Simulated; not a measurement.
## Single-point calculation, with input and output: Mn4Cu

Mn4Cu (R-3m, 5 atoms in the cell), computed with DFT PBEsol, scalar-relativistic, plane waves, PAW, PAW set soft_1, no spin polarisation.

The structure derives from a Materials Project entry. Figures and captions count atoms from 1; the log counts them from 0 in places.

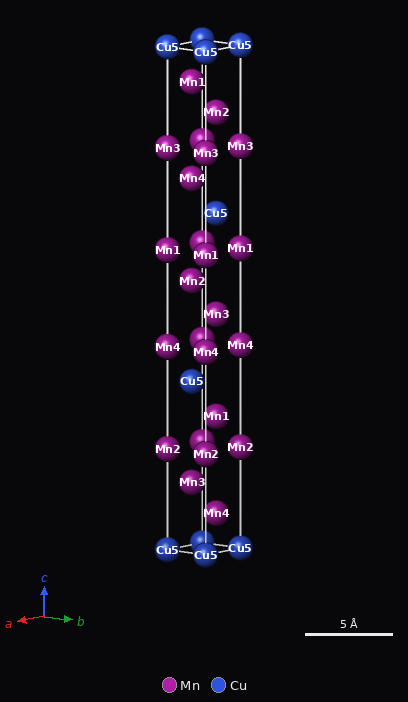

Fig. 1: The structure (spheres-only view of the cell 3 times as large as that of the calculation, set on its symmetry axes, seen at an oblique angle; atoms are numbered from 1 in the order of the input).

The input:
```yaml
crystal:
  lattice:
    - [1.2255489987, 0.7075710443, 10.1688223674]
    - [-1.2255489987, 0.7075710443, 10.1688223674]
    - [0.0, -1.4151420886, 10.1688223674]
  atoms:
    - { symbol: Mn, position: [0.5962070663, 0.5962070663, 0.5962070663] }
    - { symbol: Mn, position: [0.2007086116, 0.2007086116, 0.2007086116] }
    - { symbol: Mn, position: [0.7992913884, 0.7992913884, 0.7992913884] }
    - { symbol: Mn, position: [0.4037929337, 0.4037929337, 0.4037929337] }
    - { symbol: Cu, position: [0.0, 0.0, 0.0] }
basis:
  ecutwfc: 520.0
kpoints:
  mp_grid: { grid: [18, 18, 18] }
hamiltonian:
  xc: pbesol
  pseudopotentials: { kind: paw, paw: { folder: soft_1 } }
scf:
  occupations: { method: gaussian, width: 0.15 }
output:
  forces: true
  stress: true
  eigenvalues: true
  write_density: true
  write_potential: true
  elf: true
  volumetric_format: npy
```

Hardware: 4 threads of Intel Xeon @ 2.50GHz (Skylake/Cascade Lake), 64 GiB of memory available, shared host.

Launch command:
```bash
dft run input.yaml --threads 4 --pin off --max-ram 8192MiB --backend cpu --events-out ev --progress --plain --runs-dir out
```

The program's output:
```
Warning: [file] the record states the generating functional pbe (its physics header spells it `PBE`), which answers neither for hamiltonian.xc's functional nor for the pbesol family's — results may be inconsistent (PPs are generated against a specific XC)
Warning: [file] the record states the generating functional pbe (its physics header spells it `PBE`), which answers neither for hamiltonian.xc's functional nor for the pbesol family's — results may be inconsistent (PPs are generated against a specific XC)
basis.fft_grid_basis auto: the FFT boxes are laid along the combinations [[1, -1, 0], [0, 1, 0], [0, -1, 1]] of the cell's own vectors, 2.451, 10.267 and 2.451 Å long. The dense box has 20×80×20 points. Along the cell's own vectors, as sized, it would have 80×80×80, 16.00 times as many. Of the 12 symmetry operations that the crystal satisfies within crystal.symmetry.tolerance (time reversal apart; of a slab, those that keep its plane) the dense box along the cell's own vectors carries 12, and the one as laid loses 8 of those. basis.fft_grid_basis: typed keeps the cell's own vectors: state it where this run's energies or levels are differenced outside the engine with another run's, or held beside a run that keeps those vectors. Those combinations have planes normal to reciprocal vector 3, as the cell's own vectors have. Each planar average written beside output.write_density, output.write_potential has a row for each plane of the box: 20. The volumetric files lie along those combinations, not along the cell's own vectors: a cube or XSF file states them, and fields.json those of NumPy files.
Engine: dft, x86_64-unknown-linux-gnu
Pseudopotentials: kind: paw
Pseudopotential: Mn, paw, valence charge 15, recommended cutoff 420 eV (normal), [file]
Pseudopotential: Cu, paw, valence charge 19, recommended cutoff 420 eV (normal), [file]
Functional definition: PBEsol
  exchange = pbesol_x
  correlation = pbesol_c
Crystal: 5 atoms, lattice volume = 52.908 Å³
Basis set: ecut = 520 eV, 1435 PW (Γ), FFT grids on a1−a2, a2, −a2+a3, exchange–correlation on 40×160×40 points (8 copies of the dense FFT grid, shifted against one another)
Bands: 48, of which v1, the nominal top of the filled ones, is band 40 counted from 1 (39 counted from 0)
Symmetry: 12 space group operations
Space group: R-3m (ITA 166), of the structure as read, at distance tolerance 3.8e-5 Å
k-points: 580 of 5832
Non-local potential: Mn, projectors of the file, l = 0: 3, l = 1: 2, l = 2: 3, l = 3: 1
Non-local potential: Cu, projectors of the file, l = 0: 3, l = 1: 2, l = 2: 3, l = 3: 1
PAW form: soft (Blöchl's): semilocal exchange-correlation on the pseudo side does not see the compensation charge
PAW frozen core: Mn, regenerated for the run's functional, and the local potential with it (the file was generated under x = pbe(κ = 0.804, μ = 0.2195149727645171), c = pbe(β = 0.06672455060314922))
PAW frozen core: Cu, regenerated for the run's functional, and the local potential with it (the file was generated under x = pbe(κ = 0.804, μ = 0.2195149727645171), c = pbe(β = 0.06672455060314922))
PAW one-centre angular grid: Mn, 590 points (default); XC on 64 Gauss nodes
PAW one-centre angular grid: Cu, 590 points (default); XC on 64 Gauss nodes
Initial density: superposition of atomic densities (chi_scale 0.1, normalization cell, long waves 66 % of neutral atoms (reshape's long-wave potential 1.66 eV rms, cloud 2.71 Å wide))
Initial wavefunctions: pseudopotential atomic-orbital guess
Functional: x = pbesol(κ = 0.804, μ = 0.12345679012345678), c = pbesol(β = 0.046)
SCF iter   1: F=—  HF=-22141.176064 eV  |F-HF|=—  |Δ(HF+E_count)|=         —  Δρ=1.48e0  dr2=2.94e3  ethr=3.10e-3  ⟨swp⟩=5.4  Hψ=95876  notcnv=0
preconditioner: auto → none  [metal: Δε(μ)=0.001 eV  Ē_g=6.840 eV  σ=0.150 eV  W_gap=0.00  n_scr=8 (ndim 8)  ℏωp=31.9 eV  f_vac=0.000  D(μ)=8.71/eV (n_scr^D=148)  sad-step TF]
SCF iter   2: F=—  HF=-22136.873656 eV  |F-HF|=—  |Δ(HF+E_count)|=    4.30e0  Δρ=1.06e0  dr2=1.16e3  ethr=3.10e-3  ⟨swp⟩=4.3  Hψ=111190  notcnv=0  defer=914
SCF iter   3: F=—  HF=-22136.587099 eV  |F-HF|=—  |Δ(HF+E_count)|=   2.87e-1  Δρ=8.80e-1  dr2=2.13e3  ethr=3.10e-3  ⟨swp⟩=10.5  Hψ=144087  notcnv=0  defer=1193
SCF iter   4: F=—  HF=-22071.846158 eV  |F-HF|=—  |Δ(HF+E_count)|=    6.47e1  Δρ=3.33e-1  dr2=7.22e1  ethr=3.10e-3  ⟨swp⟩=7.9  Hψ=111166  notcnv=0  defer=1013
SCF iter   5: F=—  HF=-22066.086000 eV  |F-HF|=—  |Δ(HF+E_count)|=    5.76e0  Δρ=2.03e-1  dr2=4.21e1  ethr=3.10e-3  ⟨swp⟩=4.6  Hψ=75225  notcnv=0  defer=793
SCF iter   6: F=—  HF=-22064.753401 eV  |F-HF|=—  |Δ(HF+E_count)|=    1.33e0  Δρ=1.50e-1  dr2=1.84e1  ethr=3.10e-3  ⟨swp⟩=3.7  Hψ=51116  notcnv=0  defer=751
SCF iter   7: F=—  HF=-22064.053556 eV  |F-HF|=—  |Δ(HF+E_count)|=   7.00e-1  Δρ=1.09e-1  dr2=1.09e1  ethr=3.10e-3  ⟨swp⟩=2.7  Hψ=37661  notcnv=0  defer=722
SCF iter   8: F=—  HF=-22063.437794 eV  |F-HF|=—  |Δ(HF+E_count)|=   6.16e-1  Δρ=3.03e-2  dr2=4.13e-1  ethr=3.10e-3  ⟨swp⟩=3.6  Hψ=49648  notcnv=0  defer=687
SCF iter   9: F=—  HF=-22063.986183 eV  |F-HF|=—  |Δ(HF+E_count)|=   5.48e-1  Δρ=1.40e-1  dr2=1.67e1  ethr=5.22e-4  ⟨swp⟩=4.1  Hψ=60708  notcnv=0  defer=678  recentre
SCF iter  10: F=—  HF=-22063.466174 eV  |F-HF|=—  |Δ(HF+E_count)|=   5.20e-1  Δρ=8.05e-3  dr2=5.45e-2  ethr=5.22e-4  ⟨swp⟩=3.4  Hψ=49827  notcnv=0  defer=644
SCF iter  11: F=—  HF=-22063.461360 eV  |F-HF|=—  |Δ(HF+E_count)|=   4.81e-3  Δρ=5.52e-3  dr2=1.65e-2  ethr=6.90e-5  ⟨swp⟩=2.2  Hψ=41720  notcnv=0  defer=597
SCF iter  12: F=—  HF=-22063.460441 eV  |F-HF|=—  |Δ(HF+E_count)|=   9.19e-4  Δρ=1.57e-3  dr2=1.43e-3  ethr=2.09e-5  ⟨swp⟩=2.0  Hψ=32908  notcnv=0  defer=597
SCF iter  13: F=—  HF=-22063.462318 eV  |F-HF|=—  |Δ(HF+E_count)|=   1.88e-3  Δρ=6.09e-3  dr2=3.02e-2  ethr=1.81e-6  ⟨swp⟩=3.0  Hψ=53710  notcnv=0  defer=595
SCF iter  14: F=—  HF=-22063.461488 eV  |F-HF|=—  |Δ(HF+E_count)|=   8.29e-4  Δρ=4.56e-3  dr2=1.73e-2  ethr=1.81e-6  ⟨swp⟩=1.9  Hψ=34549  notcnv=0  defer=595
SCF iter  15: F=—  HF=-22063.460676 eV  |F-HF|=—  |Δ(HF+E_count)|=   8.12e-4  Δρ=2.33e-3  dr2=4.68e-3  ethr=1.81e-6  ⟨swp⟩=2.0  Hψ=37251  notcnv=0  defer=595
SCF iter  16: F=—  HF=-22063.460439 eV  |F-HF|=—  |Δ(HF+E_count)|=   2.37e-4  Δρ=1.01e-3  dr2=8.98e-4  ethr=1.81e-6  ⟨swp⟩=1.4  Hψ=28840  notcnv=0  defer=597
SCF iter  17: F=—  HF=-22063.460386 eV  |F-HF|=—  |Δ(HF+E_count)|=   5.29e-5  Δρ=3.87e-5  dr2=4.88e-6  ethr=1.14e-6  ⟨swp⟩=1.7  Hψ=29506  notcnv=0  defer=596
SCF iter  18: F=—  HF=-22063.460384 eV  |F-HF|=—  |Δ(HF+E_count)|=   1.84e-6  Δρ=7.65e-5  dr2=4.05e-6  ethr=6.17e-9  ⟨swp⟩=2.8  Hψ=43316  notcnv=0  defer=596
SCF iter  19: F=—  HF=-22063.460384 eV  |F-HF|=—  |Δ(HF+E_count)|=   2.60e-7  Δρ=1.93e-5  dr2=2.46e-7  ethr=5.13e-9  ⟨swp⟩=2.0  Hψ=34188  notcnv=0  defer=596
SCF iter  20: F=-22063.460384 eV  HF=-22063.460384 eV  |F-HF|=1.02e-9  |Δ(HF+E_count)|=   2.06e-8  Δρ=2.33e-6  dr2=1.26e-9  ethr=1.27e-10  ⟨swp⟩=15.3  Hψ=209052  notcnv=0
SCF 1 converged in 20 iterations: F = -22063.460384 eV  dr2 = 1.26e-9
  greatest PAW one-centre occupation: 1.000 electrons in one spin orbital (limit 2), on the Mn atom at site 3 (counted from 0), in its partial waves of l = 0
```

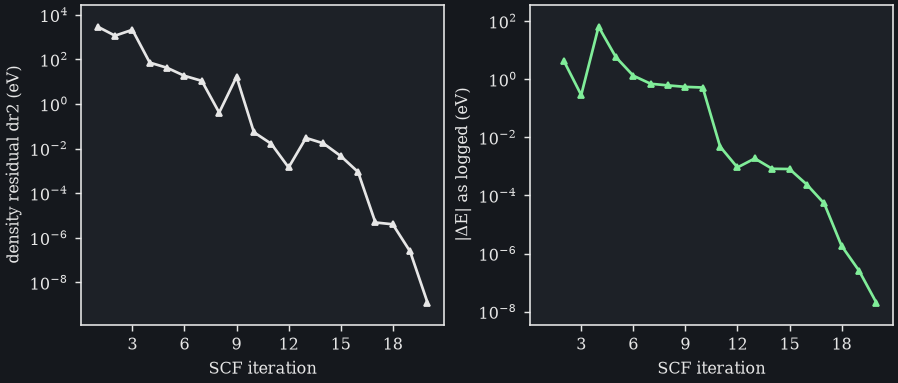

Fig. 2: Convergence of the self-consistent field: density residual dr2 and size of the energy change against the SCF iteration. The residual falls unevenly and jumps up by a factor of two or more 2 times on the way down.

```
SCF converged after 20 iterations
Free energy (F): -22063.460384 eV
Harris-Foulkes:  -22063.460384 eV  (|F-HF|=1.02e-9)
Internal energy: -22063.397677 eV  (E = F + TS)
E sigma→0 (E₀):  -22063.429030 eV
Entropy (-TS):   -0.062708 eV (-12.542 meV/atom)
Fermi energy:    19.963377 eV
--- Per-component energies (eV) ---
  E_band       = -946.426099
  E_kinetic    = 1554.837999
  E_local      = -11607.108450  (includes V_loc(G=0)·N_el)
  E_nonlocal   = 2702.841082
  E_hartree    = 4585.595040
  E_xc         = -513.029717
  E_vxc        = -660.080692  (∫ρ·V_xc dr)
  E_paw        = -6951.851059  (= ΣΔE_a)
  E_vpaw       = -2108.106609  (= ΣTr[D̂ρ^β])
  E_aug_tail   = 0.000581  (compensation charges beyond the density's cutoff)
  E_ewald      = -11835.567958
  E_core_change = 0.884805  (= ΣΔE_core)
  E_smearing   = -0.062708  (= −TS)
  E_closure    = 0.000000  (closes the sum)
  Σ components = -22063.460384   (vs F -22063.460384, Δ=0.00e0)
--- Forces (eV/Å), atoms counted from 1 ---
  atom   1  Mn     0.00000000     0.00000000     0.00675084
  atom   2  Mn     0.00000000    -0.00000000    -0.01508639
  atom   3  Mn     0.00000000     0.00000000     0.01508639
  atom   4  Mn     0.00000000    -0.00000000    -0.00675084
  atom   5  Cu     0.00000000     0.00000000     0.00000000
  max |Σ_I F_I| component: 4.34e-18 eV/Å
--- Stress (GPa, compression-positive) ---
        0.111973       0.000000       0.000000
        0.000000       0.111973      -0.000000
        0.000000      -0.000000       0.040916
  P = ⅓ Tr σ = 0.0883 GPa (0.883 kbar)
--- Band table (eV; the first three rows and the last of 580) ---
  k-point 0: bands = ["-92.6211", "-59.0184", "-58.9709", "-58.8500", "-58.8305", "-50.1627", "-50.0494", "-50.0494", "-28.1917", "-28.0099", "-27.5928", "-27.4988", "-27.4988", "-27.4650", "-27.4650", "-27.4229", "-27.3663", "-27.3663", "-27.3596", "-27.3596", "11.0184", "12.5468", "12.9926", "14.8110", "15.1231", "16.7557", "16.7779", "16.7779", "17.6189", "17.6189", "18.0765", "18.5284", "18.7466", "18.7466", "18.9085", "18.9085", "19.0548", "19.0548", "19.1180", "19.1437", "19.1437", "19.6092", "20.5597", "20.5597", "20.5843", "20.5843", "21.2737", "21.2737"]
  k-point 1: bands = ["-92.6205", "-59.0137", "-58.9666", "-58.8470", "-58.8280", "-50.1622", "-50.0534", "-50.0504", "-28.1844", "-28.0068", "-27.6051", "-27.5189", "-27.5048", "-27.4734", "-27.4702", "-27.4316", "-27.3803", "-27.3755", "-27.3702", "-27.3631", "11.1327", "12.6483", "13.1052", "14.8930", "15.2167", "16.7439", "16.7674", "16.8194", "17.4205", "17.6114", "18.1929", "18.4321", "18.6969", "18.8163", "18.9027", "18.9631", "18.9830", "19.0177", "19.1079", "19.1596", "19.2097", "19.4382", "20.4495", "20.4600", "20.6456", "20.6458", "21.2715", "21.4864"]
  k-point 2: bands = ["-92.6191", "-59.0001", "-58.9544", "-58.8386", "-58.8208", "-50.1608", "-50.0649", "-50.0532", "-28.1631", "-27.9989", "-27.6481", "-27.5726", "-27.5218", "-27.4972", "-27.4850", "-27.4624", "-27.4372", "-27.3937", "-27.3816", "-27.3733", "11.4693", "12.9453", "13.4263", "15.1214", "15.4780", "16.6516", "16.7958", "16.9403", "17.1002", "17.5882", "18.1241", "18.2280", "18.5636", "18.6499", "18.8377", "19.0130", "19.0690", "19.1062", "19.1103", "19.2541", "19.2672", "19.4004", "20.2826", "20.3510", "20.6702", "20.7152", "21.2737", "21.7546"]
  k-point 579: bands = ["-92.6211", "-59.0184", "-58.9708", "-58.8501", "-58.8304", "-50.1627", "-50.0494", "-50.0494", "-28.1914", "-28.0106", "-27.5920", "-27.4988", "-27.4988", "-27.4650", "-27.4650", "-27.4234", "-27.3663", "-27.3663", "-27.3596", "-27.3596", "11.1742", "11.8974", "13.9700", "14.3877", "15.1169", "16.7275", "16.7779", "16.7779", "17.6204", "17.6204", "17.7202", "18.6523", "18.7586", "18.7586", "18.8715", "18.8947", "18.8947", "18.9916", "18.9916", "19.2103", "19.2103", "20.2155", "20.5757", "20.5757", "20.5854", "20.5854", "21.2273", "21.2273"]
```

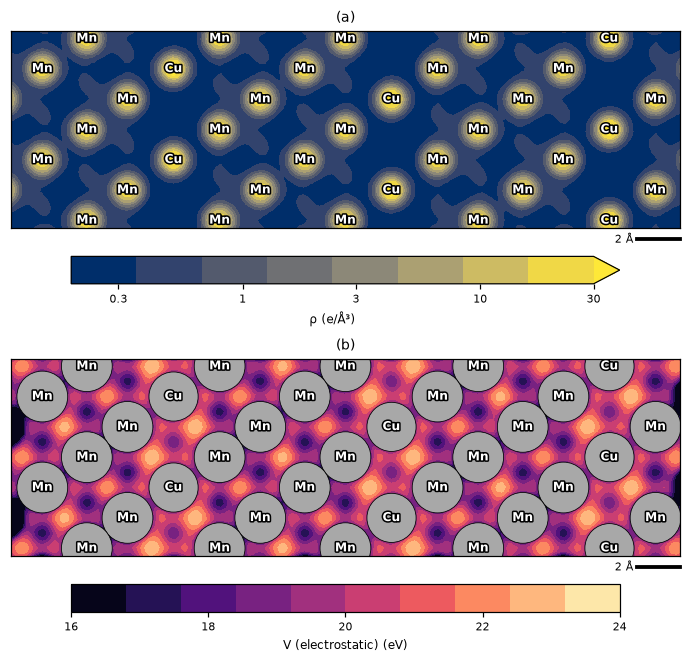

Fig. 3: (a) valence pseudo-density; (b) electrostatic potential (local pseudopotential plus Hartree) felt by an electron on the (110) plane of the conventional cell. Grey discs, where drawn, cover atomic cores. Atoms in the plane: Mn and Cu. Mn–Mn (2.37 Å): ρ at the midpoint is about 0.47 e/Å³. Mn–Cu (2.57 Å): ρ at the midpoint is about 0.29 e/Å³. Mn–Mn (2.51 Å): ρ is about 0.35 e/Å³ halfway. Away from the nuclei the density in this plane falls to 0.19 e/Å³ at its lowest. Outside the cores the potential energy rises away from the atoms and is highest about 1.7 Å from the nearest atoms; outside the discs it spans about 7 eV, and its zero is arbitrary. Core electrons are frozen (PAW), so the fields are smoothed inside the atomic spheres.

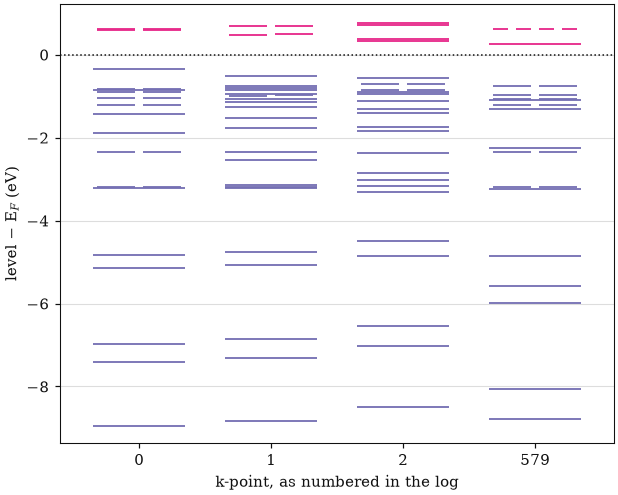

Fig. 4: Kohn–Sham levels near the Fermi level (dotted) at the few k-points that the log prints; levels within 0.02 eV of each other stand side by side. The system is metallic on the full mesh.

Summary:

```tsv
quantity	value
outcome	converged
space group (tolerance 0.01 Å)	R-3m (166)
electrons treated	79
free energy	−22063.4604 eV
Fermi energy	19.963 eV
gap on the k-point mesh	none (metallic)
pressure	0.09 GPa
largest force (length of the vector)	0.015 eV/Å
wall time	89 s (CPU time 5.7 min)
peak memory	1.5 GiB
```

Warnings of the run: the PAW datasets were made with another functional. The run has no spin polarisation, so a magnetic state may lie lower.
